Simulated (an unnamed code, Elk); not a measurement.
# ZnBr2 (model structure) sheet: optical absorption, part 2 of 2

Wanted: the polarisability per area and the absorbance of a ZnBr2 (model structure) sheet. The cell was made here by substitution or stacking, whether or not such a phase is known. The cell is first relaxed with the unnamed code.

Elk 11.2.3 (patched build); DFT, PBE, all-electron APW+lo, Dirac cores, scalar-relativistic bands, independent-particle optical response without local fields.

So far: Set-up; Relaxation.

### 3. Ground state

The self-consistent density comes first; it also tells whether there is a gap, which decides the occupations and the need for a Drude term.

This step: DFT, PBE, all-electron APW+lo, Dirac cores, scalar-relativistic bands, ground state (Elk 11.2.3 (patched build)).

The cell differs from the one that the last finished run ended in (c 29.575 → 19.009 Å).

elk.in reads:

```
tasks
  0
  120

xctype
  20

nempty
  30

lorbcnd
  .true.

rgkmax
  7.0

swidth
  0.0018375

maxscl
  100

epsengy
  1e-05

sppath
  './'

avec
  7.177229296618 0.000000011248 0.000000000000
  3.588614638568 6.215662905281 0.000000000000
  0.000000000000 0.000000000000 35.921383457846

atoms
  2
  'Br.in'
  2
  0.666666666667 0.666666666667 0.421958424500   0.000 0.000 0.000
  0.333333333333 0.333333333333 0.578041575500   0.000 0.000 0.000
  'Zn.in'
  1
  1.000000000000 0.000000000000 0.500000000000   0.000 0.000 0.000

ngridk
  17 17 1
```

On the command line:

```
$ OMP_NUM_THREADS=4 elk
```

Numbers of over 12 decimals in the logs are rounded to 6 here.

The program printed:

```text
┌─────────────────────────┐
│ Elk code version 11.2.3 │
└─────────────────────────┘

All units are atomic (Hartree, Bohr, etc.)

┌─────────────────────────────────────────────────┐
│ Ground-state run starting from atomic densities │
└─────────────────────────────────────────────────┘

Lattice vectors :
   7.177229297      0.1124800000E-07   0.000000000
   3.588614639       6.215662905       0.000000000
   0.000000000       0.000000000       35.92138346

Reciprocal lattice vectors :
  0.8754332700     -0.5054316323       0.000000000
 -0.1584203257E-08   1.010863267       0.000000000
   0.000000000       0.000000000      0.1749149031

Unit cell volume      :    1602.497382
Brillouin zone volume :   0.1547897777

Muffin-tin inner radius fraction :   0.1000000000E-01

Nuclei treated as point charges

Species : 1 (Br)
 parameters loaded from : Br.in
 name : bromine
 nuclear charge    :   -35.00000000
 electronic charge :    35.00000000
 atomic mass :    145656.0816
 muffin-tin radius :    2.400000000
 number of radial points in muffin-tin :    993
 inner part over the whole radius :   0.9934012010E-02
 number on inner part of muffin-tin    :    703
 approximate nuclear radius :   0.7858070945E-04
 number of mesh points to nuclear radius :    344
 atomic positions (lattice), magnetic fields (Cartesian) :
  1 :  -0.33333333 -0.33333333 -0.07804158    0.00000000  0.00000000  0.00000000
  2 :   0.33333333  0.33333333  0.07804158    0.00000000  0.00000000  0.00000000

Species : 2 (Zn)
 parameters loaded from : Zn.in
 name : zinc
 nuclear charge    :   -30.00000000
 electronic charge :    30.00000000
 atomic mass :    119233.3130
 muffin-tin radius :    2.400000000
 number of radial points in muffin-tin :    993
 inner part over the whole radius :   0.9843840322E-02
 number on inner part of muffin-tin    :    701
 approximate nuclear radius :   0.7484757725E-04
 number of mesh points to nuclear radius :    337
 atomic positions (lattice), magnetic fields (Cartesian) :
  1 :   0.00000000  0.00000000  0.00000000    0.00000000  0.00000000  0.00000000

Total number of atoms per unit cell :    3
Total muffin-tin volume :    173.7175074
 ratio of muffin-tin to unit cell volume :   0.1084042379

Spin treatment :
 spin-unpolarised

Number of Bravais lattice symmetries :   24
Number of crystal symmetries         :   12
Crystal has inversion symmetry
Real symmetric eigensolver will be used

k-point grid :     17    17     1
k-point offset :    0.000000000       0.000000000       0.000000000
k-point set is reduced with full crystal symmetry group
Total number of k-points :       33

Muffin-tin radius times maximum |G+k| :    7.000000000
 using average radius
Maximum |G+k| for APW functions       :    2.916666667
Maximum (1/2)|G+k|²                   :    4.253472222
Maximum |G| for potential and density :    12.00000000
Constant for pseudocharge density :    7
 order of it for each species :   14  14
 order of it for pair densities of each species (exact exchange by exxq0 0: 14) :   10  10
Radial integration step length :    1

G-vector grid sizes :     28    28   140
Number of G-vectors :    46811

Maximum angular momentum used for
 APW functions            :    8
 outer part of muffin-tin :    6
 inner part of muffin-tin :    2

Total nuclear charge    :   -100.0000000
Total core charge       :    48.00000000
Total valence charge    :    52.00000000
Total excess charge     :    0.000000000
Total electronic charge :    100.0000000

Effective Wigner radius, rₛ :    1.563998167

Number of empty states         :     90
Total number of valence states :    117
Total number of core states    :     48

Conduction state local-orbitals added automatically
Third-order local-orbitals added for an l without core states : F
Total number of local-orbitals :    194

Exchange-correlation functional :     20     0     0
 Perdew-Burke-Ernzerhof, Phys. Rev. Lett. 77, 3865 (1996)
 gradient requirement :    1
 generalised gradient approximation (GGA)

Smearing type :    3
 Fermi-Dirac
Smearing width :   0.1837500000E-02
Effective electronic temperature (K) :    580.2366081

Mixing type :    3
 Broyden mixing, J. Phys. A: Math. Gen. 17, L317 (1984)

Kohn-Sham potential initialised from atomic data

┌──────────────────────────────┐
│ Self-consistent loop started │
└──────────────────────────────┘

┌─────────────────┐
│ Loop number : 1 │
└─────────────────┘

Energies :
 Fermi                       :    -0.162899
 sum of occupied eigenvalues :     -4086.3160245088
 electron kinetic            :      7174.7713325812
 core electron kinetic       :      6487.8882406275
 Coulomb                     :     -13928.122097194
 Coulomb potential           :     -10927.941669274
 nuclear-nuclear             :      1604.3324155169
 electron-nuclear            :     -20142.111012600
 Hartree                     :      4609.6564998892
 Madelung                    :     -8464.1512625570
 xc potential                :     -333.14568781646
 exchange                    :     -251.34291760873
 correlation                 :     -4.882258
 electron entropic           :    -0.43094165123881E-11
 total energy                :     -7009.5759406236

Density of states at Fermi energy :   0.5477321886E-07
 (states/Hartree/unit cell)

Estimated indirect band gap :   0.1366238555
 from k-point 1 to k-point 1
Estimated direct band gap   :   0.1366238555
 at k-point 1

Charges :
 core                        :    48.00000000
 valence                     :    52.00000000
 interstitial                :    4.370058891
 muffin-tins (core leakage)
  species : 1 (Br)
   atom 1                    :    33.54083837     (  0.2269703858E-04)
   atom 2                    :    33.54083837     (  0.2269703858E-04)
  species : 2 (Zn)
   atom 1                    :    28.54826436     (  0.8360092716E-04)
 total in muffin-tins        :    95.62994111
 total calculated charge     :    99.99915118
 total charge                :    100.0000000
 error                       :   0.8488241942E-03

┌─────────────────┐
│ Loop number : 2 │
└─────────────────┘

Energies :
 Fermi                       :    -0.162821
 sum of occupied eigenvalues :     -4086.3174373186
 electron kinetic            :      7174.6920578979
 core electron kinetic       :      6487.8239037364
 Coulomb                     :     -13928.141177109
 Coulomb potential           :     -10927.824027515
 nuclear-nuclear             :      1604.3324155169
 electron-nuclear            :     -20142.266093985
 Hartree                     :      4609.7925013588
 Madelung                    :     -8464.2291633522
 xc potential                :     -333.18546770190
 exchange                    :     -251.34556402606
 correlation                 :     -4.882349
 electron entropic           :    -0.43098722780829E-11
 total energy                :     -7009.6770320794

Density of states at Fermi energy :   0.5477415938E-07
 (states/Hartree/unit cell)

Estimated indirect band gap :   0.1365711266
 from k-point 2 to k-point 1
Estimated direct band gap   :   0.1365764736
 at k-point 1

Charges :
 core                        :    48.00000000
 valence                     :    52.00000000
 interstitial                :    4.369538747
 muffin-tins (core leakage)
  species : 1 (Br)
   atom 1                    :    33.53927060     (  0.2270275995E-04)
   atom 2                    :    33.53927060     (  0.2270275995E-04)
  species : 2 (Zn)
   atom 1                    :    28.55192005     (  0.8351467743E-04)
 total in muffin-tins        :    95.63046125
 total calculated charge     :    99.99915090
 total charge                :    100.0000000
 error                       :   0.8490978675E-03

RMS change in Kohn-Sham potential (target) :   0.1662144084     (  0.1000000000E-05)
Absolute change in total energy (target)   :   0.1010914558     (  0.1000000000E-04)

[... 12 loops left out ...]

┌──────────────────┐
│ Loop number : 15 │
└──────────────────┘

Energies :
 Fermi                       :    -0.122055
 sum of occupied eigenvalues :     -4082.6227056749
 electron kinetic            :      7174.4425070570
 core electron kinetic       :      6487.1612477864
 Coulomb                     :     -13927.661910513
 Coulomb potential           :     -10923.598730878
 nuclear-nuclear             :      1604.3324155169
 electron-nuclear            :     -20145.489818835
 Hartree                     :      4613.4954928058
 Madelung                    :     -8465.8625450737
 xc potential                :     -333.46648185420
 exchange                    :     -251.38658985857
 correlation                 :     -4.884519
 electron entropic           :    -0.43227207768150E-11
 total energy                :     -7009.4905126703

Density of states at Fermi energy :   0.5477572872E-07
 (states/Hartree/unit cell)

Estimated indirect band gap :   0.1283877745
 from k-point 3 to k-point 9
Estimated direct band gap   :   0.1302283643
 at k-point 1

Charges :
 core                        :    48.00000000
 valence                     :    52.00000000
 interstitial                :    4.316471348
 muffin-tins (core leakage)
  species : 1 (Br)
   atom 1                    :    33.48632995     (  0.2286432985E-04)
   atom 2                    :    33.48632995     (  0.2286432985E-04)
  species : 2 (Zn)
   atom 1                    :    28.71086876     (  0.8090457368E-04)
 total in muffin-tins        :    95.68352865
 total calculated charge     :    99.99912454
 total charge                :    100.0000000
 error                       :   0.8754619850E-03

RMS change in Kohn-Sham potential (target) :   0.7399638776E-07 (  0.1000000000E-05)
Absolute change in total energy (target)   :   0.7268359695E-05 (  0.1000000000E-04)

Convergence targets achieved

┌──────────────────┐
│ Loop number : 16 │
└──────────────────┘

Energies :
 Fermi                       :    -0.122055
 sum of occupied eigenvalues :     -4082.6227058021
 electron kinetic            :      7174.4425072300
 core electron kinetic       :      6487.1612480987
 Coulomb                     :     -13927.661911788
 Coulomb potential           :     -10923.598730311
 nuclear-nuclear             :      1604.3324155169
 electron-nuclear            :     -20145.489821844
 Hartree                     :      4613.4954945388
 Madelung                    :     -8465.8625466327
 xc potential                :     -333.46648272150
 exchange                    :     -251.38658989354
 correlation                 :     -4.884519
 electron entropic           :    -0.43227211392103E-11
 total energy                :     -7009.4905138076

Density of states at Fermi energy :   0.5477572806E-07
 (states/Hartree/unit cell)

Estimated indirect band gap :   0.1283877530
 from k-point 3 to k-point 9
Estimated direct band gap   :   0.1302283456
 at k-point 1

Charges :
 core                        :    48.00000000
 valence                     :    52.00000000
 interstitial                :    4.316471268
 muffin-tins (core leakage)
  species : 1 (Br)
   atom 1                    :    33.48632993     (  0.2286432978E-04)
   atom 2                    :    33.48632993     (  0.2286432978E-04)
  species : 2 (Zn)
   atom 1                    :    28.71086886     (  0.8090457403E-04)
 total in muffin-tins        :    95.68352873
 total calculated charge     :    99.99912454
 total charge                :    100.0000000
 error                       :   0.8754620486E-03

┌──────────────────────────────┐
│ Self-consistent loop stopped │
└──────────────────────────────┘

Warning : the occupied levels lie far from the species files' linearisation energy :   0.4318374861

Wrote STATE.OUT
```

This step gave:

```
total energy           : -7009 Ha
Fermi energy           : -3.321 eV
DOS at the Fermi level : 2.01e-9 states/eV/cell
gap on the k-mesh      : 3.494 eV
direct gap on the mesh : 3.544 eV
```

There is a gap, 3.49 eV on this mesh (points off the mesh can give less), so no carriers' term is needed.

### 4. Independent particles

The spectrum is a sum over vertical transitions between filled and empty bands at the fixed density, so many empty bands are needed.

This step: DFT, PBE, all-electron APW+lo, Dirac cores, scalar-relativistic bands, independent-particle optical response without local fields (Elk 11.2.3 (patched build)).

elk.in: that of step 3 with these lines changed.

```diff
@@ -1,4 +1,7 @@
 tasks
-  0
-  120
+  121
+
+optcomp
+  1 1
+  3 3
 
@@ -17,9 +20,7 @@
 swidth
-  0.0018375
+  0.0073499
 
-maxscl
-  100
-
-epsengy
-  1e-05
+wplot
+  400 100 0
+  0.0 0.55124
```

On the command line:

```
$ OMP_NUM_THREADS=4 elk
```

The program printed:

```text
┌─────────────────────────────────┐
│ Elk code version 11.2.3 started │
└─────────────────────────────────┘

Info(readinput): the functional depends on the density's gradient
 muffin-tin radial points multiplied by    2.00000
 (not where nrmtscf is given)

┌────────────────────┐
│ Current task : 121 │
└────────────────────┘

Info(findsymcrys): atomic basis shift (lattice) :
   0.000000000       0.000000000      0.5000000000
See GEOMETRY.OUT for new atomic positions

Info(dielectric):
 dielectric tensor written to EPSILON_ij.OUT
 optical conductivity written to SIGMA_ij.OUT
 for components
  i = 1, j = 1
  i = 3, j = 3

┌──────────────────┐
│ Elk code stopped │
└──────────────────┘
```

Read-outs, printed or worked out from the files:

- static polarisability along x: 1.945 Å
- strongest absorbance peak: 6.595 eV
- peak absorbance: 15.01 %

The absorbance of the free sheet, E ∥ x has structure finer than the step of the table below, so its rows give means over 1 eV, whole bins alone (the curve runs from 0 to 15.0 eV). Peaks (eV: height): 5.2: 10.9, 6.6: 15.0, 9.2: 12.6.

Values under the direct gap are tails of Lorentzian lines. Absorbance of the free sheet, E ∥ x against photon energy; means over each step:

| photon energy (eV) | absorbance of the free sheet, E ∥ x (%) |
| --- | --- |
| 1 | 0.0142 |
| 2 | 0.0689 |
| 3 | 0.304 |
| 4 | 2.50 |
| 5 | 7.88 |
| 6 | 10.1 |
| 7 | 11.7 |
| 8 | 10.9 |
| 9 | 11.6 |
| 10 | 10.9 |
| 11 | 8.51 |
| 12 | 7.30 |
| 13 | 6.09 |
| 14 | 5.50 |

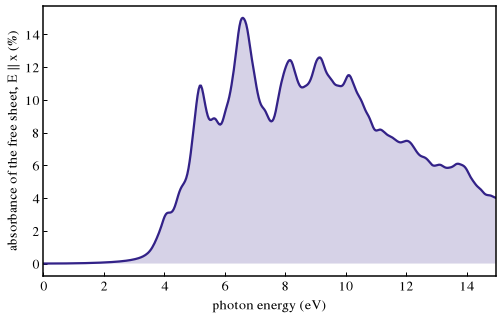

Absorbance of the free sheet, E ∥ x, plotted against photon energy.

The Im polarisability per area, E ∥ x has structure finer than the step of the table below, so its rows give means over 1 eV, whole bins alone (the curve runs from 0 to 15.0 eV). Peaks (eV: height): 5.2: 3.72, 6.6: 4.25, 8.1: 2.75.

Values under the direct gap are tails of Lorentzian lines. Im polarisability per area, E ∥ x against photon energy; means over each step:

| photon energy (eV) | Im polarisability per area, E ∥ x (Å) |
| --- | --- |
| 1 | 0.0204 |
| 2 | 0.0523 |
| 3 | 0.154 |
| 4 | 0.987 |
| 5 | 2.69 |
| 6 | 2.95 |
| 7 | 3.05 |
| 8 | 2.42 |
| 9 | 2.30 |
| 10 | 1.94 |
| 11 | 1.34 |
| 12 | 1.03 |
| 13 | 0.786 |
| 14 | 0.657 |

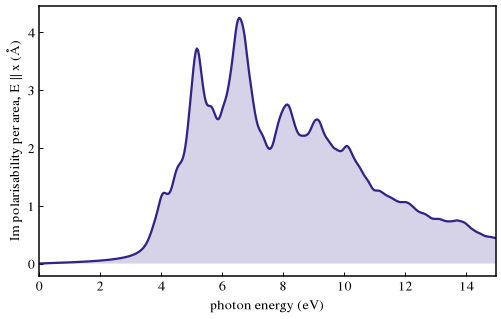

Im polarisability per area, E ∥ x, plotted against photon energy.

Re polarisability per area, E ∥ x against photon energy:

| photon energy (eV) | Re polarisability per area, E ∥ x (Å) |
| --- | --- |
| 0 | 1.94 |
| 1 | 1.99 |
| 2 | 2.16 |
| 3 | 2.57 |
| 4 | 3.28 |
| 5 | 3.57 |
| 6 | 2.01 |
| 7 | -0.412 |
| 8 | 0.369 |
| 9 | -0.155 |
| 10 | -0.675 |
| 11 | -0.965 |
| 12 | -0.855 |
| 13 | -0.785 |
| 14 | -0.816 |

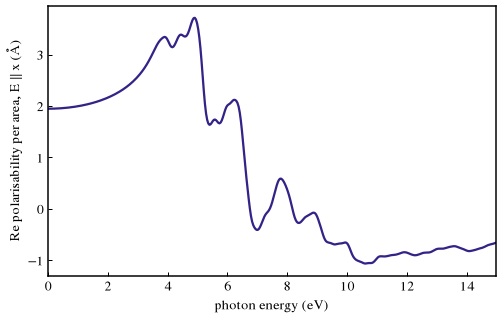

Re polarisability per area, E ∥ x, plotted against photon energy.

### 5. What came out

```
static polarisability along x : 1.94 Å
strongest absorbance peak     : 6.59 eV
peak absorbance               : 15.0 %
```

What this shows: At this level (PBE, independent particles) the ZnBr2 sheet has a static in-plane polarisability of 1.94 Å and absorbs 0.1 % of green light at normal incidence. In the base run the highest peak of the absorbance is 15.0 % of normally incident light, at 6.59 eV (E ∥ x, up to 15 eV). On the mesh the gap is 3.49 eV and the least direct gap 3.54 eV, so on this mesh the band edges lie at different points. Excitons and phonon-assisted transitions are missing, and so are local fields; PBE gaps are as a rule too small, which pulls the onset down and the polarisability up. The sum runs over mesh points, so small or evenly spaced maxima can still be ripples of the mesh. In the base run the cell is 19.0 Å high, and the in-plane polarisability is (ε − 1) times that height over 4π; a run in another cell uses its own height. The mesh misses the corner K of the hexagonal zone, so gaps read from it can be too wide where band edges lie there. Besides steps told in other documents, this task had 3 steps that ran out of time; those not told in a step above aren't shown.

[Machine, clock and banner lines and Python warnings are left out of the logs.]

[Logs are printed without paths, hosts, clocks, repeated set-up lines and the standing remarks that a program may print on its own settings, such as how far it seeks lower states.]

[Hosts, paths, dates, database ids (printed as entryN), source tags and the programs' standing remarks are cut or masked in the printed files.]
